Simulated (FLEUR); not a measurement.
## GdCu: one coupling from two orders, and a test

Aim: get Heisenberg couplings of GdCu from the energies of collinear orders, with pencil and paper, and test them on an order left out of the fit.

Method: PBE with U = 6.7 eV, J = 0.7 eV on Gd f; all-electron FLAPW, Dirac cores, scalar-relativistic bands, in FLEUR MaX-R8.1.

### Step 1. Set-up

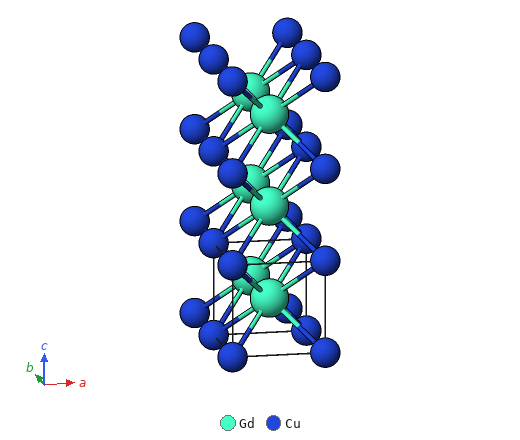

The starting structure, seen slightly off an axis (gadolinium teal, copper blue). 1×2×3 cells are drawn. Some periodic images of atoms are drawn too.

Structure file:

```xyz
2
Lattice="3.5020 0.0000 0.0000 0.0000 3.5020 0.0000 0.0000 0.0000 3.5020" Properties=species:S:1:pos:R:3 pbc="T T T"
Gd    1.7510    1.7510    1.7510
Cu    0.0000    0.0000    0.0000
```

### Step 2. The parallel order

All energies count from this run. A Hubbard U acts on the open shell, since semilocal functionals spread its electrons too much.

The file n_mmp_mat seeds the f occupations with whole cubic orbitals by Hund's first rule, so that the U acts from the first pass. inpgen writes inp.xml from crystal.txt; cutoffs, mixing, functional, smearing and local orbitals are then set in the file. The k list default-1 (kpts.xml, not shown) is a Γ-centred 6×6×6 mesh; where the ranks do not divide the number of points, some are split in two of half the weight.

Input file inp.xml:

```
<?xml version="1.0" encoding="UTF-8" standalone="no"?>
<fleurInput fleurInputVersion="0.39">
   <comment>
      GdCu
   </comment>
   <calculationSetup>
      <cutoffs Kmax="3.6" Gmax="10.8" GmaxXC="10.8" numbands="0"/>
      <scfLoop itmax="130" minDistance="0.0001" maxIterBroyd="15" imix="Anderson" alpha="0.05" precondParam="0.0" spinf="2.0" sdNocoIR="T"/>
      <coreElectrons ctail="T" frcor="F" kcrel="0" coretail_lmax="0"/>
      <xcFunctional name="pbe" relativisticCorrections="F"/>
      <magnetism jspins="2"/>
      <soc l_soc="F" theta="0.0" phi="0.0" spav="F"/>
      <expertModes spex="0" secvar="F"/>
      <geometryOptimization l_f="F" forcealpha="1.0" forcemix="BFGS" epsdisp="0.00001" epsforce="0.00001"/>
      <ldaU l_linMix="F" mixParam="0.05" spinf="1.0"/>
   </calculationSetup>
   <cell>
      <bzIntegration valenceElectrons="29.0" mode="hist" fermiSmearingEnergy="0.00293995">
         <kPointListSelection listName="default-1"/>
         <xi:include xmlns:xi="http://www.w3.org/2001/XInclude" href="kpts.xml"> </xi:include>
      </bzIntegration>
      <xi:include xmlns:xi="http://www.w3.org/2001/XInclude" href="sym.xml"> </xi:include>
      <bulkLattice scale="1.0">
         <bravaisMatrix>
            <row-1>    6.6178208883491996     0.0000000000000000     0.0000000000000000</row-1>
            <row-2>    0.0000000000000000     6.6178208883491996     0.0000000000000000</row-2>
            <row-3>    0.0000000000000000     0.0000000000000000     6.6178208883491996</row-3>
         </bravaisMatrix>
      </bulkLattice>
   </cell>
   <atomSpecies>
      <species name="Gadolinium7.001" element="Gd" atomicNumber="64">
         <mtSphere radius="2.79" gridPoints="923" logIncrement="0.014"/>
         <atomicCutoffs lmax="10" lnonsphr="8"/>
         <electronConfig flipSpins="F">
            <coreConfig>(1s1/2) (2s1/2) (2p1/2) (2p3/2) (3s1/2) (3p1/2) (3p3/2) (4s1/2) (3d3/2) (3d5/2) (4p1/2) (4p3/2) (4d3/2) (4d5/2)</coreConfig>
            <valenceConfig>(5s1/2) (5p1/2) (5p3/2) (6s1/2) (4f5/2) (4f7/2) (5d3/2) (5d5/2)</valenceConfig>
            <stateOccupation state="(4f5/2)" spinUp="2.5005" spinDown="0.4995"/>
            <stateOccupation state="(4f7/2)" spinUp="4.0" spinDown="0.0"/>
            <stateOccupation state="(5d3/2)" spinUp="0.4" spinDown="0.0"/>
            <stateOccupation state="(5d5/2)" spinUp="0.6" spinDown="0.0"/>
         </electronConfig>
         <energyParameters s="6" p="6" d="5" f="4"/>
         <ldaU l="3" U="6.7" J="0.7" l_amf="F"/>
         <lo type="SCLO" l="0" n="5" eDeriv="0"/>
         <lo type="SCLO" l="1" n="5" eDeriv="0"/>
      </species>
      <species name="Copper (Cu)" element="Cu" atomicNumber="29">
         <mtSphere radius="2.79" gridPoints="923" logIncrement="0.014"/>
         <atomicCutoffs lmax="10" lnonsphr="8"/>
         <electronConfig flipSpins="F">
            <coreConfig>(1s1/2) (2s1/2) (2p1/2) (2p3/2) (3s1/2) (3p1/2) (3p3/2)</coreConfig>
            <valenceConfig>(4s1/2) (3d3/2) (3d5/2)</valenceConfig>
            <stateOccupation state="(4s1/2)" spinUp="0.500000" spinDown="0.500000"/>
         </electronConfig>
         <energyParameters s="4" p="4" d="3" f="4"/>
      </species>
   </atomSpecies>
   <atomGroups>
      <atomGroup species="Gadolinium7.001">
         <relPos label="                   1">1.000/2.000 1.000/2.000 1.000/2.000</relPos>
         <force calculate="T" relaxXYZ="TTT"/>
      </atomGroup>
      <atomGroup species="Copper (Cu)">
         <relPos label="                   2">.0000000000 .0000000000 .0000000000</relPos>
         <force calculate="T" relaxXYZ="TTT"/>
      </atomGroup>
   </atomGroups>
   <output dos="F" band="F" slice="F">
      <bandDOS minEnergy="-.5*Htr" maxEnergy="0.5*Htr" sigma="0.015" storeEVData="T"/>
      <plotting iplot="0" polar="F">
         <plot TwoD="T" vec1="  1.0  0.0  0.0" vec2="  0.0  1.0  0.0" vec3="  0.0  0.0  1.0" zero="  0.0  0.0  0.0" file="plot"/>
      </plotting>
      <moessbauerParams electricFieldGradient="F" isomerShift="F" coreHyperfine="F" valenceHyperfine="F"/>
   </output>
</fleurInput>
```

Input file crystal.txt:

```
GdCu
&input film=F cartesian=F /
3.50200000000  0.00000000000  0.00000000000
0.00000000000  3.50200000000  0.00000000000
0.00000000000  0.00000000000  3.50200000000
1.8897261246
1.0 1.0 1.0

2
64 0.50000000000  0.50000000000  0.50000000000 : 7.001
29 0.00000000000  0.00000000000  0.00000000000

&kpt div1=6 div2=6 div3=6 gamma=T /
```

On the command line:

```console
> OMP_NUM_THREADS=1 inpgen -f crystal.txt > inpgen.log  # inp.xml is then edited as shown
> OMP_NUM_THREADS=1 mpirun -n 4 fleur_MPI > fleur.log
```

The program printed:

```text
Welcome to FLEUR        (www.flapw.de)
      MaX-Release 8.1          (www.max-centre.eu)

 ========== k-point set info ==========
 Selected k-point list: default-1
 k-point list type: mesh
 6 x 6 x 6
 Number of k points: 20

 [... set-up left out ...]
 Iteration:     1   Distance:      35.49205880 me/bohr^3
 Iteration:     2   Distance:      22.79798691 me/bohr^3
 Iteration:     3   Distance:      21.03299794 me/bohr^3
 Iteration:     4   Distance:      22.16116581 me/bohr^3
 Iteration:     5   Distance:       9.13287051 me/bohr^3
[...]
[... left out ...]
            <freeEnergy value="-12935.6055889312"/>
            <extrapolationTo0K value="-12935.6049206781"/>
         </totalEnergy>
         [... left out ...]
         <ldaUDensityMatrixConvergence>
            <distance spin="1" distance="0.000000"/>
            <distance spin="2" distance="0.000000"/>
         </ldaUDensityMatrixConvergence>
         <densityConvergence units="me/bohr^3">
            <chargeDensity spin="1" distance="0.0000279136"/>
            <chargeDensity spin="2" distance="0.0000403643"/>
            <overallChargeDensity distance="0.0000627508"/>
            <spinDensity distance="0.0000296519"/>
         </densityConvergence>
      </iteration>
```

Wall time 10 s (4 MPI ranks of AMD EPYC 9R45 (Zen 5), shared host); peak memory 0.28 GiB.

Spin moment in the muffin-tin sphere by atom:

| atom | spin moment in the muffin-tin sphere (μB) |
| --- | --- |
| Gd1 | 7.15 |
| Cu2 | 0.00 |

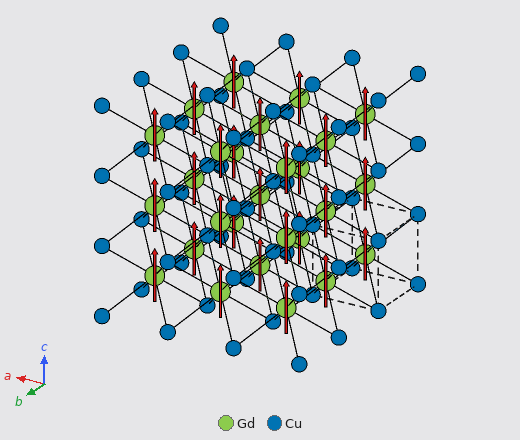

Spin moment in the muffin-tin sphere as arrows, the longest 7.15 μB. Up and down stand for the sign. Arrows give size and sign along the axis of quantisation, drawn up and down the page. 3×3×3 cells are drawn. Some periodic images of atoms are drawn too.

This step gave:

| Item | Value |
| --- | --- |
| free energy | -351995.7600 eV |
| program's band gap on this mesh (in a metal only a level spacing) | 0.02186 eV |
| magnetization | 7.266 μB |
| final state | ferromagnetic |

After 24 cycles the largest moment stands at 7.15 μB.

### Step 3. The orders used for the fit

The other orders were run with the same settings, on meshes that hold the same points. Free energies are divided by the number of Gd atoms; q is in fractions of the reciprocal vectors of the first run's cell.

| order | atoms | mesh | free energy (eV) | eV per Gd | largest moment (μB) |
| --- | --- | --- | --- | --- | --- |
| F + | 2 | 6×6×6 | -351995.7600 | -351995.7600 | 7.15 |
| AF q=(0,1/2,1/2) +- | 4 | 6×3×6 | -703991.5657 | -351995.7829 | 7.21 |

### Step 4. Counting neighbours

With E = −Σ J e_i·e_j over ordered pairs of unit vectors, turning a neighbour from parallel to opposed costs 2J a Gd atom. So an order lies 2 Σ n J over the parallel one, n being the opposed neighbours in each shell.

```
shell  distance (Å)  neighbours  opposed in AF q=(0,1/2,1/2) +-  opposed in AF q=(1/2,1/2,1/2) +-
   J1          3.50           6                               4                                 6
   J2          4.95          12                               8                                 0
```

Only J1 is kept.

### Step 5. Solving

```
2 × 4 × J1 = -22.9 meV    (AF q=(0,1/2,1/2) +-)
J1 = -2.86 meV
```

### Step 6. The test

The couplings now give the orders that were left out:

```
2 × 6 × (-2.86) = -34.3 meV    (AF q=(1/2,1/2,1/2) +-)
```

The runs themselves:

| order | atoms | mesh | free energy (eV) | eV per Gd | largest moment (μB) | over the parallel order (meV) | foretold (meV) |
| --- | --- | --- | --- | --- | --- | --- | --- |
| AF q=(1/2,1/2,1/2) +- | 4 | 3×6×6 | -703991.5179 | -351995.7589 | 7.12 | +1.1 | -34.3 |

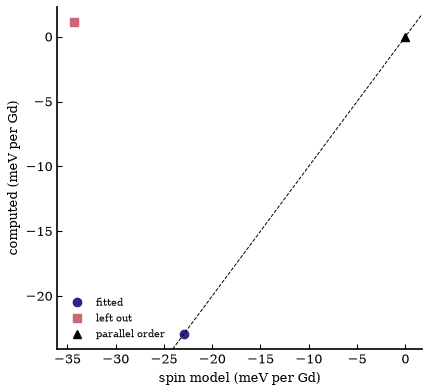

Computed energies of the orders against the model; the dashed line marks agreement.

### Step 7. One more shell

One try is to add the next shell, though changing moments can also cause the miss. Both differences then fix both couplings, and no order is left for a test.

```
2 × 4 × J1 + 2 × 8 × J2 = -22.9 meV    (AF q=(0,1/2,1/2) +-)
2 × 6 × J1 = +1.1 meV    (AF q=(1/2,1/2,1/2) +-)
J1 = +0.09 meV
J2 = -1.48 meV
```

### Step 8. Summary of results

| Quantity | Value |
| --- | --- |
| effective coupling of the reversed pairs, counted on J1 (Gd–Gd at 3.50 Å) | -2.86 meV |
| largest miss on the orders left out | 35 meV |
| J1 with two shells | 0.09 meV |
| J2 with two shells | -1.48 meV |

What this shows: The model misses the order left out by 35 meV, 155 % of the largest distance from the parallel order, so it fails: these couplings alone don't describe the crystal. With the next shell added the couplings are J1 = +0.09 and J2 = -1.48 meV, untested. The largest moments of the orders differ by 1.1 % of the greatest. One difference fixes one number: it sums all reversed shells and need not be the coupling of the nearest one, even in sign. The f shell is half filled, so the spin-only picture is fair.

[Logs and program files are shortened in this print: banners, set-up blocks, solver, clock and traceback lines can be left out without a mark of their own.]

[Logs are printed without paths, hosts, clocks, repeated set-up lines and the standing remarks that a program may print on its own settings, such as how far it seeks lower states.]

[Hosts, paths, dates, database ids (printed as entryN), source tags and the programs' standing remarks are cut or masked in the printed files.]

[Where a cell is said to come from a database of computed structures, the database is the Materials Project.]
